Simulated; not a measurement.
# The vacancy V_F in KZnF3 (Pm-3m) at charge −1

One charge state (−1) of a vacancy in KZnF3 (Pm-3m), run in a cell of 40 host atoms with 1 F taken out.

Program: an electronic-structure code. Level of theory: plane-wave PAW DFT, r2SCAN and LDA; relaxation and single points of a defect supercell at fixed charge in a uniform background. Results are calculated unless marked as measured.

## (1) Starting point

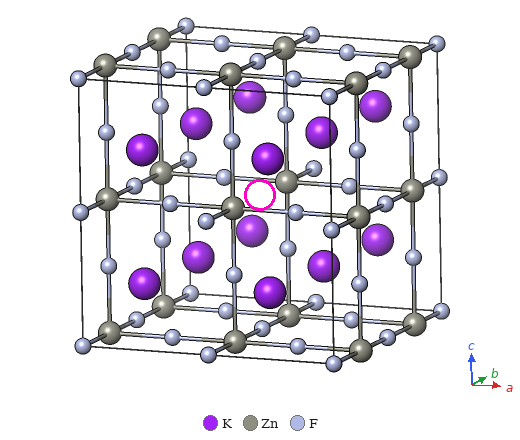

The cell as given, slightly off an axis (potassium purple, zinc grey, fluorine light blue). A ring marks the centre wherever it is empty. Some periodic images of atoms are drawn too.

The cell holds 39 atoms: 8 K, 8 Zn and 23 F. Cell: a = 8.094 Å, b = 8.094 Å, c = 8.094 Å, α = 90.0°, β = 90.0°, γ = 90.0°. It derives from KZnF3 (space group Pm-3m). Nearest the centre at fractional (0.250, 0.500, 0.250): Zn2 at 2.02 Å, Zn12 at 2.02 Å, F13 at 2.86 Å, F3 at 2.86 Å, F10 at 2.86 Å, K11 at 2.86 Å, F5 at 2.86 Å, K15 at 2.86 Å. The cell carries charge −1.

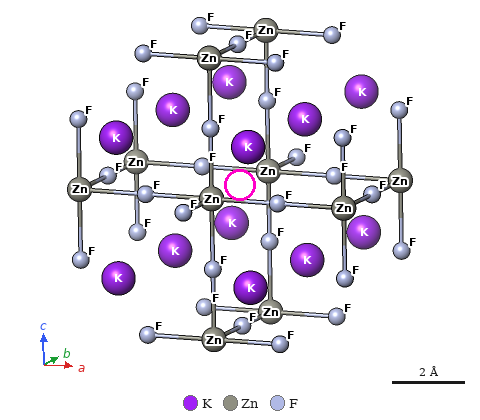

The atoms within 5 Å of the centre. A ring marks the centre wherever it is empty.

Coordinates:

```xyz
39
Lattice="8.0936 0.0000 0.0000 0.0000 8.0936 0.0000 0.0000 0.0000 8.0936" Properties=species:S:1:pos:R:3 pbc="T T T"
K     0.0000    0.0000    0.0000
Zn    2.0234    2.0234    2.0234
F     0.0000    2.0234    2.0234
F     2.0234    0.0000    2.0234
F     2.0234    2.0234    0.0000
K     0.0000    0.0000    4.0468
Zn    2.0234    2.0234    6.0702
F     0.0000    2.0234    6.0702
F     2.0234    0.0000    6.0702
F     2.0234    2.0234    4.0468
K     0.0000    4.0468    0.0000
Zn    2.0234    6.0702    2.0234
F     0.0000    6.0702    2.0234
F     2.0234    6.0702    0.0000
K     0.0000    4.0468    4.0468
Zn    2.0234    6.0702    6.0702
F     0.0000    6.0702    6.0702
F     2.0234    4.0468    6.0702
F     2.0234    6.0702    4.0468
K     4.0468    0.0000    0.0000
Zn    6.0702    2.0234    2.0234
F     4.0468    2.0234    2.0234
F     6.0702    0.0000    2.0234
F     6.0702    2.0234    0.0000
K     4.0468    0.0000    4.0468
Zn    6.0702    2.0234    6.0702
F     4.0468    2.0234    6.0702
F     6.0702    0.0000    6.0702
F     6.0702    2.0234    4.0468
K     4.0468    4.0468    0.0000
Zn    6.0702    6.0702    2.0234
F     4.0468    6.0702    2.0234
F     6.0702    4.0468    2.0234
F     6.0702    6.0702    0.0000
K     4.0468    4.0468    4.0468
Zn    6.0702    6.0702    6.0702
F     4.0468    6.0702    6.0702
F     6.0702    4.0468    6.0702
F     6.0702    6.0702    4.0468
```

Screening for the image-charge correction: ε∞ = 2.43, ε0 = 9.81, computed on the host (DFPT, PBEsol).

The cell's shortest repeat is 8.1 Å.

## (2) Geometry, r2SCAN

Each atom starts 0.05 Å or so off its site in a random direction: a symmetric start keeps its symmetry, and would miss off-centre moves and Jahn–Teller distortions. Forces are taken at the zone centre alone. The cell holds 1 electron more than the neutral one, with a uniform background that keeps it neutral on the whole.

Input file qm1.relax/input.yaml:

```yaml
crystal:
  lattice:
    - [4.04680842, 0.0, 0.0]
    - [0.0, 4.04680842, 0.0]
    - [0.0, 0.0, 4.04680842]
  atoms:
    - { symbol: K, position: [0.0, 0.0, 0.0] }
    - { symbol: Zn, position: [0.5, 0.5, 0.5] }
    - { symbol: F, position: [0.0, 0.5, 0.5] }
    - { symbol: F, position: [0.5, 0.0, 0.5] }
    - { symbol: F, position: [0.5, 0.5, 0.0] }
  supercell: [2, 2, 2]
  defects: [{ vacancy: 13 }]
total_charge: -1
basis:
  ecutwfc: 500
  xc_grid: 2
hamiltonian:
  xc: r2scan
kpoints:
  mp_grid: { grid: [1, 1, 1] }
scf:
  occupations: { method: fixed }
  max_iter: 100
output:
  forces: true
  charged_corrections: { epsilon: 2.43, static_epsilon: 9.81 }
relax:
  f_tol: 0.02
  max_steps: 80
  random_displacement: { amplitude: 0.05, seed: 4531 }
checkpoint:
  write: "../qm1.relax.run"
  compress: false
  write_wavefunctions: true
  write_every: 100000
```

Command:

```bash
dft run input.yaml --threads 4 --pin off --max-ram 6594MiB --backend cpu --events-out ev --progress --plain --runs-dir out
```

Numbers of over 12 decimals in the logs are rounded to 6 here.

Output:

```text
[... repeated set-up lines and file paths are left out, and long positions are rounded to six places ...]
Engine: dft, aarch64-unknown-linux-gnu
Pseudopotentials: kind: paw
Pseudopotential: K, paw, valence charge 9, recommended cutoff 500 eV (meta_gga), K.paw
Pseudopotential: Zn, paw, valence charge 12, recommended cutoff 500 eV (meta_gga), Zn.paw
Pseudopotential: F, paw, valence charge 7, recommended cutoff 500 eV (meta_gga), F.paw
Functional definition: r2SCAN
  parameter k0 = 0.174
  parameter k1 = 0.065
  parameter a1 = 4.9479
  exchange = r2scan_x(k0 = k0, k1 = k1, a1 = a1)
  correlation = r2scan_c
Crystal: 39 atoms, lattice volume = 530.186 Å³
Basis set: ecut = 500 eV, 13397 PW (Γ), exchange–correlation on 120×120×120 points (8 copies of the dense FFT grid, shifted against one another)
Bands: 204, of which v1, the nominal top of the filled ones, is band 165 counted from 1 (164 counted from 0)
Symmetry: 1 space group operations
k-points: 1
Non-local potential: K, projectors of the file, l = 0: 3, l = 1: 2, l = 2: 2
Non-local potential: Zn, projectors of the file, l = 0: 2, l = 1: 2, l = 2: 3, l = 3: 1
Non-local potential: F, projectors of the file, l = 0: 2, l = 1: 2, l = 2: 1
PAW form: soft (Blöchl's): semilocal exchange-correlation on the pseudo side does not see the compensation charge
PAW frozen core: K, regenerated for the run's functional (the file was generated under x = pbe(κ = 0.804, μ = 0.219515), c = pbe(β = 0.066725))
PAW frozen core: Zn, regenerated for the run's functional (the file was generated under x = pbe(κ = 0.804, μ = 0.219515), c = pbe(β = 0.066725))
PAW frozen core: F, regenerated for the run's functional (the file was generated under x = pbe(κ = 0.804, μ = 0.219515), c = pbe(β = 0.066725))
PAW one-centre angular grid: K, 302 points (default); XC on 160 Gauss nodes
PAW one-centre angular grid: Zn, 590 points (default); XC on 261 of its mesh's 2673 points in the sphere
PAW one-centre angular grid: F, 302 points (default); XC on 160 Gauss nodes
Initial density: superposition of atomic densities (neutral atoms scaled as one to the charged cell's electrons: chi_scale 0, normalization atom), corrected by the library's trained network
Initial wavefunctions: pseudopotential atomic-orbital guess
Functional: x = r2scan, c = r2scan; τ floored in thin density (d = 2e-4 eV/Å³)
SCF iter   1: F=—  HF=-57602.438703 eV  |F-HF|=—  |Δ(HF+E_count)|=         —  Δρ=9.66e-3  dr2=1.49e0  dr2_τ=5.42e-1  ethr=1.77e-3  ⟨swp⟩=4.0  Hψ=635  notcnv=0  defer=36
preconditioner: auto → Resta (q_TF=auto, 2.521 Å⁻¹)  ε∞=3.7  [insulator: Δε(μ)=2.383 eV  Ē_g=17.326 eV  n_scr=146 (ndim 8)  ℏωp=28.6 eV  f_vac=0.052  ε∞_Penn≈3.7]
SCF iter   2: F=—  HF=-57602.760975 eV  |F-HF|=—  |Δ(HF+E_count)|=   3.22e-1  Δρ=4.80e-3  dr2=3.97e-1  dr2_τ=4.93e-3  ethr=4.52e-4  ⟨swp⟩=3.0  Hψ=292  notcnv=0  defer=37
SCF iter   3: F=—  HF=-57602.711338 eV  |F-HF|=—  |Δ(HF+E_count)|=   4.96e-2  Δρ=3.76e-3  dr2=4.68e-2  dr2_τ=3.28e-3  ethr=1.20e-4  ⟨swp⟩=3.0  Hψ=309  notcnv=0  defer=37
SCF iter   4: F=—  HF=-57602.690451 eV  |F-HF|=—  |Δ(HF+E_count)|=   2.09e-2  Δρ=8.36e-4  dr2=4.15e-3  dr2_τ=2.43e-4  ethr=1.42e-5  ⟨swp⟩=3.0  Hψ=333  notcnv=0  defer=37
SCF iter   5: F=—  HF=-57602.690369 eV  |F-HF|=—  |Δ(HF+E_count)|=   8.21e-5  Δρ=5.48e-4  dr2=1.42e-3  dr2_τ=8.76e-5  ethr=1.26e-6  ⟨swp⟩=2.0  Hψ=303  notcnv=0  defer=37
SCF iter   6: F=—  HF=-57602.690134 eV  |F-HF|=—  |Δ(HF+E_count)|=   2.34e-4  Δρ=1.25e-4  dr2=1.23e-4  dr2_τ=5.25e-6  ethr=4.30e-7  ⟨swp⟩=2.0  Hψ=318  notcnv=0  defer=37
SCF iter   7: F=—  HF=-57602.690176 eV  |F-HF|=—  |Δ(HF+E_count)|=   4.14e-5  Δρ=7.88e-5  dr2=1.95e-5  dr2_τ=5.28e-7  ethr=3.74e-8  ⟨swp⟩=2.0  Hψ=304  notcnv=0  defer=37
SCF iter   8: F=-57602.690170 eV  HF=-57602.690176 eV  |F-HF|=6.01e-6  |Δ(HF+E_count)|=   1.66e-7  Δρ=2.37e-5  dr2=4.11e-6  dr2_τ=1.73e-7  ethr=3.03e-9  ⟨swp⟩=5.0  Hψ=802  notcnv=0
SCF 1 converged in 8 iterations: F = -57602.690170 eV  dr2 = 4.11e-6
  greatest PAW one-centre occupation: 0.993 electrons in one spin orbital (limit 2), on the Zn atom at site 25 (counted from 0), in its partial waves of l = 2
relax step   1: F+E_penalty+E_count = -57602.69017007 eV  Δ(F+E_penalty+E_count) = +0.000e0 eV  max|allowed force component| = 9.260e-1 eV/Å  Δτ_max = 0.0000 Å  (8 SCF iters, dr2 threshold 1.00e-5 eV, accepted)
[... the SCF cycles and remarks between the steps are left out from here to the last step ...]
relax step   2: F+E_penalty+E_count = -57602.89568256 eV  Δ(F+E_penalty+E_count) = -2.055e-1 eV  max|allowed force component| = 6.657e-1 eV/Å  Δτ_max = 0.1760 Å  (7 SCF iters, dr2 threshold 5.36e-5 eV, accepted)
relax step   3: F+E_penalty+E_count = -57603.13068486 eV  Δ(F+E_penalty+E_count) = -2.350e-1 eV  max|allowed force component| = 4.854e-1 eV/Å  Δτ_max = 0.1035 Å  (7 SCF iters, dr2 threshold 2.77e-5 eV, accepted)
relax step   4: F+E_penalty+E_count = -57603.24703014 eV  Δ(F+E_penalty+E_count) = -1.163e-1 eV  max|allowed force component| = 4.218e-1 eV/Å  Δτ_max = 0.0660 Å  (6 SCF iters, dr2 threshold 1.00e-4 eV, accepted)
relax step   5: F+E_penalty+E_count = -57603.40934732 eV  Δ(F+E_penalty+E_count) = -1.623e-1 eV  max|allowed force component| = 4.108e-1 eV/Å  Δτ_max = 0.1950 Å  (7 SCF iters, dr2 threshold 9.46e-5 eV, accepted)
relax step   6: F+E_penalty+E_count = -57603.59311688 eV  Δ(F+E_penalty+E_count) = -1.838e-1 eV  max|allowed force component| = 3.365e-1 eV/Å  Δτ_max = 0.1940 Å  (7 SCF iters, dr2 threshold 1.00e-4 eV, accepted)
relax step   7: F+E_penalty+E_count = -57603.71956620 eV  Δ(F+E_penalty+E_count) = -1.264e-1 eV  max|allowed force component| = 3.005e-1 eV/Å  Δτ_max = 0.1903 Å  (7 SCF iters, dr2 threshold 7.59e-5 eV, accepted)
relax step   8: F+E_penalty+E_count = -57603.79012688 eV  Δ(F+E_penalty+E_count) = -7.056e-2 eV  max|allowed force component| = 2.807e-1 eV/Å  Δτ_max = 0.2000 Å  (7 SCF iters, dr2 threshold 6.06e-5 eV, accepted)
relax step   9: F+E_penalty+E_count = -57603.87927165 eV  Δ(F+E_penalty+E_count) = -8.914e-2 eV  max|allowed force component| = 2.078e-1 eV/Å  Δτ_max = 0.1970 Å  (6 SCF iters, dr2 threshold 6.29e-5 eV, accepted)
relax step  10: F+E_penalty+E_count = -57603.79223115 eV  Δ(F+E_penalty+E_count) = +8.704e-2 eV  max|allowed force component| = 1.308e0 eV/Å  Δτ_max = 0.1619 Å  (7 SCF iters, dr2 threshold 2.36e-5 eV, rejected (line search))
relax step  11: F+E_penalty+E_count = -57603.91617929 eV  Δ(F+E_penalty+E_count) = -3.691e-2 eV  max|allowed force component| = 2.937e-2 eV/Å  Δτ_max = 0.0586 Å  (9 SCF iters, accepted)
[...]
NSCF: frozen V_eff on 1 k-points
the band table was solved once a step of the walk had ended and its energy, with any forces and stress, was formed, with the checks that follow a solve (908 applications of the Hamiltonian). They found nothing against the state; [...]
iter 1 solved again at ethr=1.77e-11 eV; its pass at ethr=3.10e-3 eV (dr2=5.83e-8 eV) is discarded
SCF iter   1: F=—  HF=-57603.917578 eV  |F-HF|=—  |Δ(HF+E_count)|=         —  Δρ=3.44e-6  dr2=5.84e-8  dr2_τ=3.72e-9  ethr=1.77e-11  ⟨swp⟩=1.0  Hψ=568  notcnv=0
SCF iter   2: F=-57603.917578 eV  HF=-57603.917578 eV  |F-HF|=1.74e-9  |Δ(HF+E_count)|=   1.40e-9  Δρ=1.71e-6  dr2=2.12e-8  dr2_τ=1.11e-9  ethr=1.77e-11  ⟨swp⟩=5.0  Hψ=638  notcnv=0
SCF 13 converged in 2 iterations: F = -57603.917578 eV  dr2 = 2.12e-8
NSCF: frozen V_eff on 1 k-points
the band table was solved once a step of the walk had ended and its energy, with any forces and stress, was formed, with the checks that follow a solve (660 applications of the Hamiltonian). They found nothing against the state; [...]
SCF converged after 2 iterations
Free energy (F): -57603.917578 eV
Harris-Foulkes:  -57603.917578 eV  (|F-HF|=1.74e-9)
Internal energy: -57603.917578 eV  (E = F + TS)
E sigma→0 (E₀):  -57603.917578 eV
Fermi energy:    5.441278 eV
--- Per-component energies (eV) ---
  E_band       = -1446.783396
  E_kinetic    = 7887.049790
  E_local      = -32139.725002  (includes V_loc(G=0)·N_el)
  E_nonlocal   = 6792.799057
  E_hartree    = 12745.769558
  E_xc         = -3892.633772
  E_vxc        = -4599.770909  (∫ρ·V_xc dr)
  E_paw        = -25836.110062  (= ΣΔE_a)
  E_vpaw       = -5186.095883  (= ΣTr[D̂ρ^β])
  E_aug_tail   = 0.024031  (compensation charges beyond the density's cutoff)
  E_vtau       = 307.396934  (kinetic-family band-sum trace: ∫τ·v_τ [+ j·A + Jᵃ·Aᵃ] dr)
  E_ewald      = -23157.338743
  E_core_change = -3.752436  (= ΣΔE_core)
  E_smearing   = -0.000000  (= −TS)
  E_closure    = -0.000000  (closes the sum)
  E_deformation_potential = -13.483603  (in the stress; not in F)
  Σ components = -57603.917578   (vs F -57603.917578, Δ=0.00e0)
--- Forces (eV/Å), atoms counted from 1 ---
  atom   1  K      0.00084813    -0.00155590    -0.00049670
  atom   2  Zn     0.00059964     0.00342307     0.00117475
  atom   3  F      0.00004649    -0.00251531     0.00087085
  atom   4  F      0.00088986     0.00168276    -0.00309378
  atom   5  F     -0.00027753    -0.00147990    -0.00119776
  atom   6  K     -0.00040246    -0.00193450     0.00009219
  atom   7  Zn     0.00001568     0.00543055    -0.00005100
  atom   8  F      0.00043866    -0.00306500     0.00101560
  atom   9  F      0.00005785    -0.00085195     0.00144480
  atom  10  F     -0.00002344    -0.00248431     0.00007448
  atom  11  K      0.00045483    -0.00187987     0.00070958
  atom  12  Zn    -0.00018655     0.00155389    -0.00160495
  atom  13  F      0.00199729     0.00037114     0.00085241
  atom  14  F      0.00033045     0.00240229     0.00062203
  atom  15  K      0.00061915     0.00009270    -0.00045630
  atom  16  Zn     0.00010228    -0.00203314    -0.00538217
  atom  17  F      0.00153091     0.00094989     0.00084633
  atom  18  F     -0.00058365     0.00157581     0.00165430
  atom  19  F     -0.00105255     0.00163449     0.00098411
  atom  20  K     -0.00156169    -0.00181053     0.00022822
  atom  21  Zn    -0.00009014     0.00453201    -0.00034678
  atom  22  F      0.00084715    -0.00228145     0.00064199
  atom  23  F      0.00007341    -0.00219957    -0.00020564
  atom  24  F     -0.00038534    -0.00123821     0.00029543
  atom  25  K      0.00009760    -0.00137409    -0.00044518
  atom  26  Zn     0.00031627     0.00449571    -0.00041490
  atom  27  F      0.00030581    -0.00279201     0.00071939
  atom  28  F      0.00005395     0.00221309     0.00024962
  atom  29  F     -0.00042299    -0.00275652    -0.00110095
  atom  30  K      0.00042493    -0.00252071    -0.00015397
  atom  31  Zn    -0.00039791     0.00045017     0.00066579
  atom  32  F      0.00007121     0.00152740     0.00030852
  atom  33  F      0.00020175     0.00080341     0.00038960
  atom  34  F     -0.00044931     0.00022493     0.00101969
  atom  35  K     -0.00013965    -0.00114007     0.00095311
  atom  36  Zn     0.00006145    -0.00378720    -0.00183097
  atom  37  F     -0.00023460     0.00095905     0.00092732
  atom  38  F     -0.00026624     0.00200028     0.00141286
  atom  39  F      0.00031999     0.00102849    -0.00246871
  max |Σ_I F_I| component: 4.23e-3 eV/Å
--- Charged-cell corrections in eV (Makov–Payne, q = -1.000 e, ε = 9.810) ---
  F (periodic)     = -57603.917578  (uncorrected; the corrections below are reported, never added to it)
  E_corr1          = +0.257285  (monopole, q²α_M/2εL)
  F Makov-Payne    = -57603.660293  (F + E_corr1; no measured alignment; for a localised charge, not one spread in a band: unchecked)
  no potential alignment in this run, which stands beside a crystal: run the host's input off dft write-host-input, and read the two finished runs by dft place-levels (neither reads a slab, a wire or a sheet, whose cell leaves a vacuum)
--- Band table (eV) ---
  k-point 0: bands = ["-24.5915", "-24.5680", "-24.5678", "-24.5512", [... 196 left out ...] "15.5701", "15.5706", "15.5849", "15.6774"]
--- Relaxed structure (12 steps of the walk, 11 accepted, 0 SCFs on fresh bases) ---
  F+E_penalty+E_count = -57603.91757795 eV   max|allowed force component| = 5.501e-3 eV/Å
  atoms:
    - { symbol: K, position: [0.020162, -0.001118, 0.019804] }
    - { symbol: Zn, position: [0.250358, 0.311847, 0.249932] }
    - { symbol: F, position: [-0.009155, 0.263282, 0.249564] }
    - { symbol: F, position: [0.250339, 0.058891, 0.250143] }
    - { symbol: F, position: [0.250707, 0.263101, -0.009527] }
    - { symbol: K, position: [0.020133, -0.001137, 0.480275] }
    - { symbol: Zn, position: [0.250455, 0.251276, 0.749957] }
    - { symbol: F, position: [-0.001931, 0.250460, 0.750152] }
    - { symbol: F, position: [0.250276, -0.001991, 0.749854] }
    - { symbol: F, position: [0.250198, 0.263338, 0.509458] }
    - { symbol: K, position: [-0.011459, 0.499135, -0.011899] }
    - { symbol: Zn, position: [0.250430, 0.629723, 0.250047] }
    - { symbol: F, position: [0.002186, 0.741020, 0.249962] }
    - { symbol: F, position: [0.250392, 0.740966, 0.001787] }
    - { symbol: K, position: [-0.011391, 0.499027, 0.511827] }
    - { symbol: Zn, position: [0.250497, 0.749015, 0.750040] }
    - { symbol: F, position: [-0.000551, 0.749424, 0.749815] }
    - { symbol: F, position: [0.250757, 0.503018, 0.749979] }
    - { symbol: F, position: [0.250589, 0.740899, 0.498116] }
    - { symbol: K, position: [0.480732, -0.001068, 0.019758] }
    - { symbol: Zn, position: [0.750335, 0.251302, 0.249873] }
    - { symbol: F, position: [0.509838, 0.263249, 0.250074] }
    - { symbol: F, position: [0.750332, -0.001953, 0.250516] }
    - { symbol: F, position: [0.750181, 0.249384, -0.002589] }
    - { symbol: K, position: [0.480676, -0.001142, 0.480301] }
    - { symbol: Zn, position: [0.750498, 0.243403, 0.749837] }
    - { symbol: F, position: [0.502894, 0.249975, 0.749649] }
    - { symbol: F, position: [0.750890, -0.000996, 0.748645] }
    - { symbol: F, position: [0.750705, 0.250954, 0.502259] }
    - { symbol: K, position: [0.512295, 0.499184, -0.011938] }
    - { symbol: Zn, position: [0.750419, 0.749014, 0.249887] }
    - { symbol: F, position: [0.498611, 0.740955, 0.249820] }
    - { symbol: F, position: [0.750348, 0.503032, 0.249034] }
    - { symbol: F, position: [0.750579, 0.750467, -0.001242] }
    - { symbol: K, position: [0.512296, 0.499095, 0.511806] }
    - { symbol: Zn, position: [0.750537, 0.755730, 0.749857] }
    - { symbol: F, position: [0.501585, 0.749909, 0.749999] }
    - { symbol: F, position: [0.750361, 0.500928, 0.750329] }
    - { symbol: F, position: [0.750378, 0.748910, 0.500942] }
```

Wall time 56 s (4 threads of Arm Neoverse V2, shared host); peak memory 0.86 GiB; 3.5 min of CPU time.

(Part 1 of 2 ends here.)

[Logs are printed without paths, hosts, clocks, repeated set-up lines and the standing remarks that a program may print on its own settings, such as how far it seeks lower states.]

[Hosts, paths, dates, database ids (printed as entryN), source tags and the programs' standing remarks are cut or masked in the printed files.]

[A defect's name tells the site on which it was built; relaxed atoms can leave that site.]

[For some hosts the program warned that the k-mesh of the response run may be too coarse for force constants and the static dielectric constant; such warnings are not shown here.]
